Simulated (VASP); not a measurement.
# FeCo2NiTe4 under several levels and settings, part 2 of 7

Several runs on FeCo2NiTe4, each with its own level, job or cell. The cell is invented: it takes the structure of a Materials Project entry for CoNiTe2 (space group 164 there), with some of its atoms replaced by other elements, volume scaled by an estimate. It may not be a known or stable phase.

VASP 6.6.1, plane waves and PAW; the level of theory is named at each step.

Still holding for the runs below: The k-mesh is coarse for a metal.

So far: Starting point; Rough relaxation of the start cell.

**2. Rough relaxation of the start cell (continued)**

Level of this step: PBE, spin-polarised from a ferromagnetic start; plane waves and PAW (Te, Ni, Co, Fe); invented cell (VASP).

Step by step:

```
step  energy less that of the first step (eV)  largest force (eV/Å)  pressure (GPa)  volume (Å³)
   1                                   0.0000                0.3761           -1.14       144.88
   2                                  -0.0277                0.2785           -0.26       142.20
   3                                  -0.0299                0.2479           -0.07       141.53
   4                                  -0.0268                0.1968            1.12       140.20
   5                                  -0.0300                0.2232            0.69       140.99
   6                                  -0.0302                0.2322            0.62       141.17
   7                                  -0.0302                0.2412            0.48       141.35
   8                                  -0.0392                0.1509            0.30       141.49
   9                                  -0.0419                0.1330            0.22       141.59
  10                                  -0.0420                0.1314            0.20       141.61
  11                                  -0.0436                0.0640           -0.11       142.17
  12                                  -0.0436                0.0441           -0.03       142.34
  13                                  -0.0428                0.0286           -0.49       142.68
  14                                  -0.0435                0.0352           -0.51       142.43
  15                                  -0.0436                0.0407           -0.51       142.37
  16                                  -0.0436                0.0429           -0.43       142.35
  17                                  -0.0434                0.0211            0.53       141.28
  18                                  -0.0442                0.0318            0.02       141.85
```

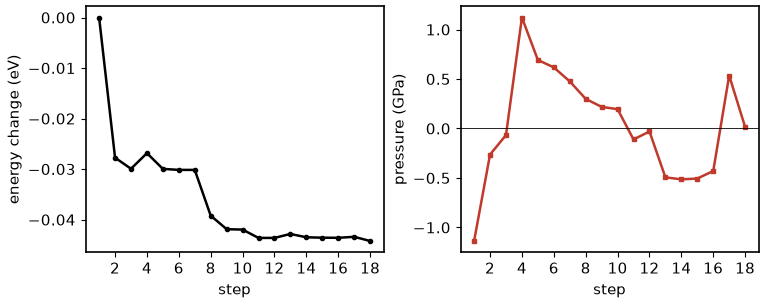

Energy and pressure along the relaxation.

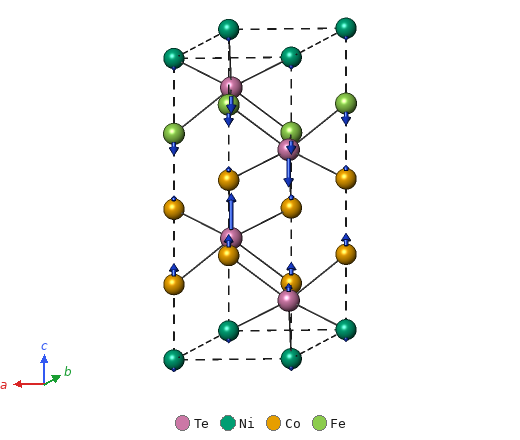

Displacements in the relaxation, exaggerated, measured against the changing cell; the longest in the cell stands for 0.06 Å. Bonds to atoms that aren't drawn are left out. Some periodic images of atoms are drawn too.

| conventional cell, symmetrised | before | after | change |
| --- | --- | --- | --- |
| a (Å) | 3.970 | 3.927 | -1.1 % |
| b (Å) | 3.970 | 3.927 | -1.1 % |
| c (Å) | 10.614 | 10.620 | +0.1 % |
| volume (Å³/atom) | 18.11 | 17.73 | -2.1 % |

The atoms that moved most (Å, as changes of fractional coordinates times the final cell):

| atom | dx | dy | dz | length |
| --- | --- | --- | --- | --- |
| Te4 | 0.000 | 0.000 | 0.057 | 0.057 |
| Te1 | 0.000 | 0.000 | -0.045 | 0.045 |
| Te3 | 0.000 | 0.000 | -0.028 | 0.028 |
| Fe8 | 0.000 | 0.000 | -0.021 | 0.021 |
| Co6 | 0.000 | 0.000 | 0.021 | 0.021 |
| Te2 | 0.000 | 0.000 | 0.014 | 0.014 |
| Co7 | 0.000 | 0.000 | 0.009 | 0.009 |
| Ni5 | 0.000 | 0.000 | -0.006 | 0.006 |

The relaxed structure:

```xyz
8
Lattice="3.9274 0.0000 0.0000 -1.9637 3.4012 0.0000 0.0000 0.0000 10.6195" Properties=species:S:1:pos:R:3 pbc="T T T"
Te    0.0000    2.2675    6.6468
Te    0.0000    2.2675    1.3958
Te    1.9637    1.1337    9.2096
Te    1.9637    1.1337    3.9849
Ni    0.0000    0.0000   -0.0063
Co    0.0000    0.0000    2.6756
Co    0.0000    0.0000    5.3185
Fe    0.0000    0.0000    7.9434
```

This step gave:

```
electrons                                         : 60
bands                                             : 42
irreducible k-points                              : 10
symmetry operations                               : 6
free energy (TOTEN)                               : -40.68 eV
energy at zero smearing                           : -40.64 eV
Fermi energy                                      : 9.887 eV
pressure                                          : 0.01540 GPa
moment of the cell, from the last line of the log : 0 μB
metallic                                          : yes
SCF cycles over all ionic steps                   : 183
```

Spin moment in the PAW sphere by atom:

```csv
atom,spin moment in the PAW sphere (μB)
Te1,0.0000
Te2,0.0000
Te3,0.0000
Te4,0.0000
Ni5,0.0000
Co6,0.0000
Co7,0.0020
Fe8,0.0020
```

It ends with a largest force of 0.032 eV/Å and a pressure of 0.02 GPa.

**3. Reference run**

A single point writes out density, ELF and potential.

INCAR

```
SYSTEM = FeCo2NiTe4
PREC = Accurate
ENCUT = 400
EDIFF = 1E-06
NELM = 100
ISMEAR = -1
SIGMA = 0.05
LREAL = .FALSE.
ALGO = Normal
GGA = PE
NBANDS = 42
ISPIN = 2
MAGMOM = 0 0 0 0 1 2 2 3
LMAXMIX = 4
LORBIT = 11
LWAVE = .FALSE.
LCHARG = .TRUE.
ISIF = 2
LELF = .TRUE.
LVHAR = .TRUE.
```

POSCAR

```
FeCo2NiTe4
1.0
    3.9273608996      0.0000000000      0.0000000000
   -1.9636804498      3.4011941918      0.0000000000
    0.0000000000      0.0000000000     10.6195035978
Te Ni Co Fe
4 1 2 1
Direct
    0.3333333300      0.6666666700      0.6259091819
    0.3333333300      0.6666666700      0.1314337934
    0.6666666700      0.3333333300      0.8672383272
    0.6666666700      0.3333333300      0.3752401622
    0.0000000000      0.0000000000      0.9994040350
    0.0000000000      0.0000000000      0.2519493390
    0.0000000000      0.0000000000      0.5008273279
    0.0000000000      0.0000000000      0.7479978333
```

KPOINTS

```
Automatic mesh
0
Gamma
6 6 2
0 0 0
```

Potentials, in the order of the species: Te, Ni, Co and Fe (PBE family, release 64).

The run is started by

```
$ mpirun -np 4 vasp_std
```

Log:

```text
[banner, memory and clock lines left out]
running    4 mpi-ranks, on    1 nodes
 distrk:  each k-point on    4 cores,    1 groups
 distr:  one band on    1 cores,    4 groups

 POSCAR found type information on POSCAR TeNiCoFe
 POSCAR found :  4 types and       8 ions
 LDA part: xc-table for (Slater+PW92), standard interpolation
|                                                                             |
|           W    W    AA    RRRRR   N    N  II  N    N   GGGG   !!!           |
|           W    W   A  A   R    R  NN   N  II  NN   N  G    G  !!!           |
|           W    W  A    A  R    R  N N  N  II  N N  N  G       !!!           |
|           W WW W  AAAAAA  RRRRR   N  N N  II  N  N N  G  GGG   !            |
|           WW  WW  A    A  R   R   N   NN  II  N   NN  G    G                |
|           W    W  A    A  R    R  N    N  II  N    N   GGGG   !!!           |
|                                                                             |
|     The number of bands has been changed from the values supplied in        |
|     The orbitals not found in the WAVECAR file will be initialized with     |
|     random numbers, which is usually adequate. For correlated               |
|     calculations, however, you should redo the groundstate calculation.     |
|     I found NBANDS = 42. Now, NBANDS = 44.                                  |
|                                                                             |

 POSCAR, INCAR and KPOINTS ok, starting setup
 FFT: planning ... GRIDC
 FFT: planning ... GRID_SOFT
 FFT: planning ... GRID
 WAVECAR not read
 entering main loop
       N       E                     dE             d eps       ncg     rms          rms(c)
DAV:   1     0.398141280051E+03    0.39814E+03   -0.20238E+04  2464   0.114E+03
DAV:   2    -0.816394347849E+01   -0.40631E+03   -0.38596E+03  2472   0.297E+02
DAV:   3    -0.408257423375E+02   -0.32662E+02   -0.30688E+02  2932   0.992E+01
DAV:   4    -0.421277516539E+02   -0.13020E+01   -0.12909E+01  3072   0.189E+01
DAV:   5    -0.421761145525E+02   -0.48363E-01   -0.48329E-01  3396   0.372E+00    0.244E+01
DAV:   6    -0.473135643042E+02   -0.51374E+01   -0.40597E+01  3064   0.755E+01    0.301E+01
DAV:   7    -0.429443746179E+02    0.43692E+01   -0.25250E+01  3224   0.877E+01    0.255E+01
DAV:   8    -0.431741635250E+02   -0.22979E+00   -0.40590E+01  3544   0.552E+01    0.231E+01
DAV:   9    -0.446402273893E+02   -0.14661E+01   -0.21882E+01  3652   0.512E+01    0.345E+01
DAV:  10    -0.406507307004E+02    0.39895E+01   -0.32675E+01  3368   0.403E+01    0.687E+00
DAV:  11    -0.412313696895E+02   -0.58064E+00   -0.36242E+00  3624   0.243E+01    0.107E+01
DAV:  12    -0.406051652014E+02    0.62620E+00   -0.25002E+00  3228   0.211E+01    0.361E+00
DAV:  13    -0.406284047976E+02   -0.23240E-01   -0.22687E-01  3556   0.512E+00    0.184E+00
DAV:  14    -0.406711001280E+02   -0.42695E-01   -0.59987E-02  3424   0.177E+00    0.107E+00
DAV:  15    -0.406899480084E+02   -0.18848E-01   -0.24874E-02  3008   0.169E+00    0.777E-01
DAV:  16    -0.406943855485E+02   -0.44375E-02   -0.65708E-03  3792   0.777E-01    0.590E-01
DAV:  17    -0.406972990440E+02   -0.29135E-02   -0.55434E-03  3748   0.717E-01    0.421E-01
DAV:  18    -0.406990232773E+02   -0.17242E-02   -0.61100E-03  3824   0.813E-01    0.217E-01
DAV:  19    -0.406993620981E+02   -0.33882E-03   -0.98806E-04  3352   0.231E-01    0.197E-01
DAV:  20    -0.406996301555E+02   -0.26806E-03   -0.63543E-04  3924   0.235E-01    0.159E-01
DAV:  21    -0.406999336167E+02   -0.30346E-03   -0.11092E-03  3920   0.305E-01    0.131E-01
DAV:  22    -0.407001129973E+02   -0.17938E-03   -0.64307E-04  3952   0.216E-01    0.104E-01
DAV:  23    -0.407002082935E+02   -0.95296E-04   -0.19515E-04  3844   0.118E-01    0.972E-02
DAV:  24    -0.407005239809E+02   -0.31569E-03   -0.30045E-03  3924   0.495E-01    0.745E-02
DAV:  25    -0.407007766446E+02   -0.25266E-03   -0.39430E-03  3988   0.538E-01    0.533E-02
DAV:  26    -0.407008799600E+02   -0.10332E-03   -0.10795E-03  3880   0.254E-01    0.502E-02
DAV:  27    -0.407009699716E+02   -0.90012E-04   -0.19785E-03  3888   0.392E-01    0.409E-02
DAV:  28    -0.407010371558E+02   -0.67184E-04   -0.14647E-03  3812   0.319E-01    0.258E-02
DAV:  29    -0.407010783924E+02   -0.41237E-04   -0.21625E-03  3836   0.400E-01    0.243E-02
DAV:  30    -0.407010957019E+02   -0.17309E-04   -0.21234E-04  3776   0.967E-02    0.227E-02
DAV:  31    -0.407010961845E+02   -0.48257E-06   -0.69915E-06  2464   0.201E-02
   1 F= -.40701096E+02 E0= -.40671981E+02  d E =-.582297E-01  mag=     0.0172
```

Run time: 39 s. Hardware: 4 MPI ranks of Intel Xeon 6975P-C (Granite Rapids), shared host; peak memory 0.75 GiB; 2.6 min of CPU time.

OUTCAR, selected parts (step 3):

```text
  LATTYP: Found a hexagonal cell.
 ALAT       =     3.9273608996
 C/A-ratio  =     2.7039795601

The static configuration has the point symmetry C_3v.

 Found     14 irreducible k-points:

   k-points           NKPTS =     14   k-points in BZ     NKDIM =     14   number of bands    NBANDS=     44

   dimension x,y,z NGX =    28 NGY =   28 NGZ =   70
   dimension x,y,z NGXF=    56 NGYF=   56 NGZF=  140

   ENCUT  =  400.0 eV  29.40 Ry    5.42 a.u.   6.40  6.40 17.32*2*pi/ulx,y,z

   NELECT =      60.0000    total number of electrons

 E-fermi :   9.9133

 spin component 1
 k-point     1 :       0.0000    0.0000    0.0000
  band No.  band energies     occupation
    ...
     24       9.0131      1.00000
     25       9.0131      1.00000
     26       9.2544      1.00000
     27       9.2980      1.00000
     28       9.2980      1.00000
     29      10.4742      0.00001
     30      10.9730      0.00000
     31      10.9730      0.00000
     32      11.2251      0.00000
     33      11.4336      0.00000
    ...

 k-point     2 :       0.1667    0.0000    0.0000
  band No.  band energies     occupation
    ...
     24       9.0156      1.00000
     25       9.2353      1.00000
     26       9.3250      0.99999
     27       9.3531      0.99999
     28       9.4979      0.99975
     29      10.1560      0.00773
     30      10.3410      0.00019
     31      10.5076      0.00001
     32      10.6659      0.00000
     33      10.9223      0.00000
    ...

 k-point     3 :       0.3333    0.0000    0.0000
  band No.  band energies     occupation
    ...
     26       9.1053      1.00000
     27       9.2631      1.00000
     28       9.2943      1.00000
     29       9.6642      0.99319
     30       9.8993      0.56949
     31      10.0826      0.03276
     32      10.4265      0.00003
     33      10.4764      0.00001
     34      10.7197      0.00000
     35      11.3390      0.00000
    ...

 k-point     4 :       0.5000    0.0000    0.0000
  band No.  band energies     occupation
    ...
     27       8.9707      1.00000
     28       9.2594      1.00000
     29       9.2930      1.00000
     30       9.6591      0.99385
     31       9.7234      0.97807
     32      10.2617      0.00094
     33      10.6829      0.00000
     34      11.0527      0.00000
     35      11.3687      0.00000
     36      12.6358      0.00000
    ...

  Total        0.0052567      0.0052567      0.1058303      0.0000000      0.0000000      0.0000000
  in kB        0.0593730      0.0593730      1.1953201      0.0000000      0.0000000      0.0000000
  external PRESSURE =       0.4380220 kB  Pullay stress =       0.0000000 kB

  energy-cutoff  :      400.00
  volume of cell :      141.85
      direct lattice vectors                 reciprocal lattice vectors
     3.927360900  0.000000000  0.000000000     0.254623913  0.147007190  0.000000000
    -1.963680450  3.401194192  0.000000000     0.000000000  0.294014380  0.000000000
     0.000000000  0.000000000 10.619503598     0.000000000  0.000000000  0.094166360

 POSITION                                       TOTAL-FORCE (eV/Angst)
 -----------------------------------------------------------------------------------
     -0.00000      2.26746      6.64684        -0.000000     -0.000000     -0.031364
     -0.00000      2.26746      1.39576         0.000000      0.000000     -0.017369
      1.96368      1.13373      9.20964        -0.000000     -0.000000      0.014047
      1.96368      1.13373      3.98486        -0.000000     -0.000000      0.048643
      0.00000      0.00000     10.61317         0.000000      0.000000      0.007698
      0.00000      0.00000      2.67558         0.000000      0.000000     -0.004211
      0.00000      0.00000      5.31854         0.000000      0.000000      0.014653
      0.00000      0.00000      7.94337         0.000000      0.000000     -0.032097
 -----------------------------------------------------------------------------------
    total drift:                               -0.000000     -0.000001      0.000594

  FREE ENERGIE OF THE ION-ELECTRON SYSTEM (eV)
  ---------------------------------------------------
  free  energy   TOTEN  =       -40.7010961845 eV

  energy  without entropy=      -40.6428664895  energy(sigma->0) =      -40.67198134

 total charge
# of ion       s       p       d       tot
------------------------------------------
    1        1.348   1.920   0.118   3.386
    2        1.368   1.900   0.102   3.370
    3        1.357   1.919   0.107   3.383
    4        1.356   1.904   0.112   3.372
    5        0.396   0.399   8.478   9.272
    6        0.383   0.423   7.500   8.306
    7        0.380   0.411   7.493   8.284
    8        0.383   0.434   6.524   7.341
--------------------------------------------------
tot          6.972   9.308  30.434  46.714

 magnetization (x)
# of ion       s       p       d       tot
------------------------------------------
    1        0.000  -0.001  -0.000  -0.001
    2        0.000   0.000  -0.000   0.000
    3        0.000  -0.001  -0.000  -0.000
    4       -0.000   0.000   0.000   0.000
    5       -0.000  -0.000   0.005   0.005
    6       -0.000  -0.000  -0.006  -0.006
    7       -0.000  -0.000  -0.003  -0.003
    8        0.000   0.001   0.038   0.039
--------------------------------------------------
tot          0.000  -0.001   0.034   0.034

[... 1 part as in an earlier step ...]

[... 11 further parts left out ...]
```

With spin, VASP writes an ELF for each channel.

This step gave:

```yaml
scf_cycles: 31
bands: 44
irreducible_k_points: 14
free_energy_toten: -40.70 eV
energy_at_zero_smearing: -40.67 eV
fermi_energy: 9.913 eV
pressure: 0.04380 GPa
moment_of_the_cell_from_the_last_line_of_the_log: 0.0172 μB
```

Spin moment in the PAW sphere by atom:

| atom | spin moment in the PAW sphere (μB) |
| --- | --- |
| Te1 | -0.0010 |
| Te2 | 0.0000 |
| Te3 | 0.0000 |
| Te4 | 0.0000 |
| Ni5 | 0.0050 |
| Co6 | -0.0060 |
| Co7 | -0.0030 |
| Fe8 | 0.0390 |

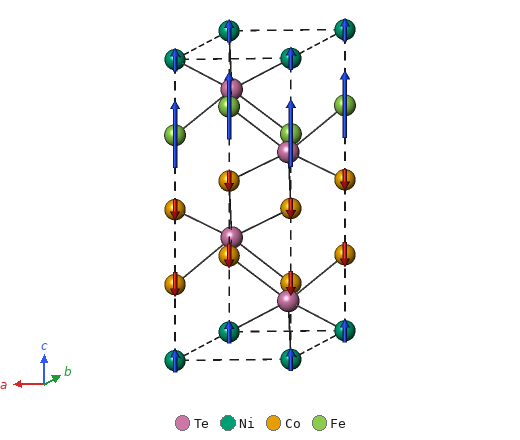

Spin moment in the PAW sphere as arrows, the longest 0.039 μB. Up and down stand for the sign. Arrows give size and sign along the axis of quantisation, drawn up and down the page. Each arrow also spans its atom, so small moments look longer than they are. The two directions have two colours. Bonds to atoms that aren't drawn are left out. Some periodic images of atoms are drawn too.

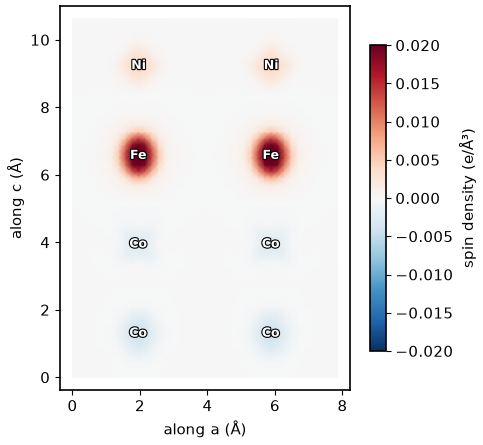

Spin density in the ac plane at fractional y = 0.000, with atoms of Ni and Co and Fe within 0.2 Å of it. The map starts off the cell's origin, so that atoms lie inside it.

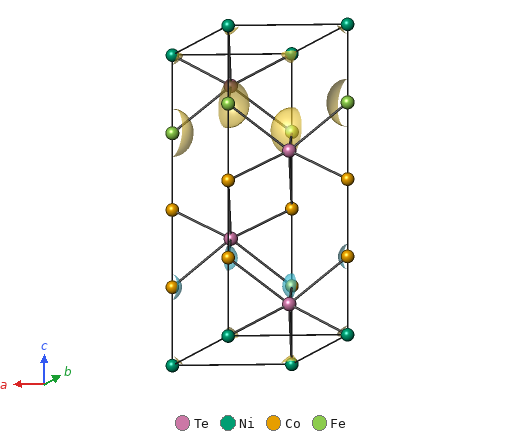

Surfaces of spin density = ±0.0028 e/Å³, which hold about 50 % of the integral of its size. The two colours are the two signs. Bonds to atoms that aren't drawn are left out.

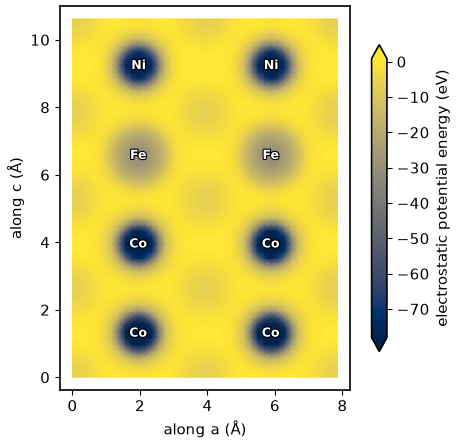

Electrostatic potential energy in the ac plane at fractional y = 0.000, with atoms of Ni and Co and Fe within 0.2 Å of it. With pseudopotentials it is smooth inside the atoms' cores, unlike the true potential. The map starts off the cell's origin, so that atoms lie inside it.

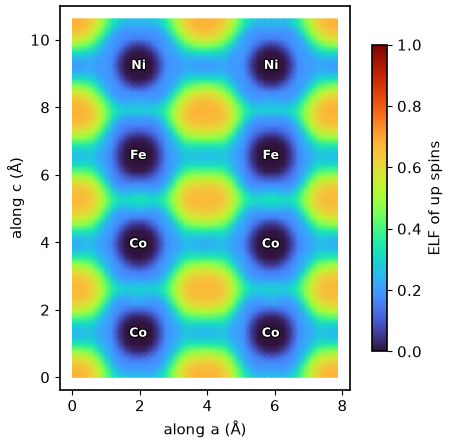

ELF of up spins in the ac plane at fractional y = 0.000, with atoms of Ni and Co and Fe within 0.2 Å of it. It is the smooth field of the valence electrons, not physical close to the nuclei. The map starts off the cell's origin, so that atoms lie inside it.

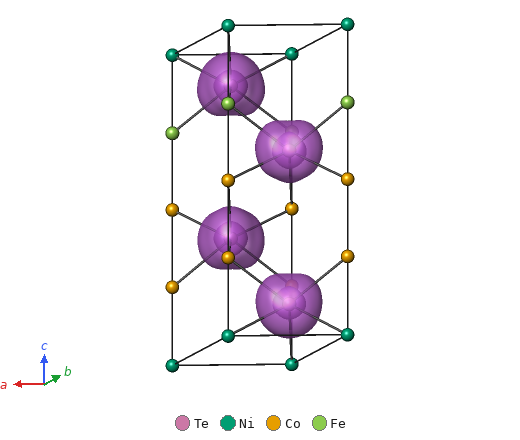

Surface of ELF of up spins = 0.76. Bonds to atoms that aren't drawn are left out.

In this run the pressure is 0.04 GPa, with stress components up to 0.12 GPa and forces up to 0.049 eV/Å, so either the cell is not fully relaxed at these settings or the loop stopped before the stress settled.

(Continued in part 3 of 7.)

[Lines on the potential files, build, host, timing and source positions are cut from VASP's logs without a mark.]

[Logs are printed without paths, hosts, clocks, repeated set-up lines and the standing remarks that a program may print on its own settings, such as how far it seeks lower states.]

[Hosts, paths, dates, database ids (printed as entryN), source tags and the programs' standing remarks are cut or masked in the printed files.]

[A measured line is paired with the nearest computed mode of its activity, which favours agreement.]

[In band tables of VASP the shares of atoms and orbitals are scaled to a sum of 1 inside the atoms' spheres.]
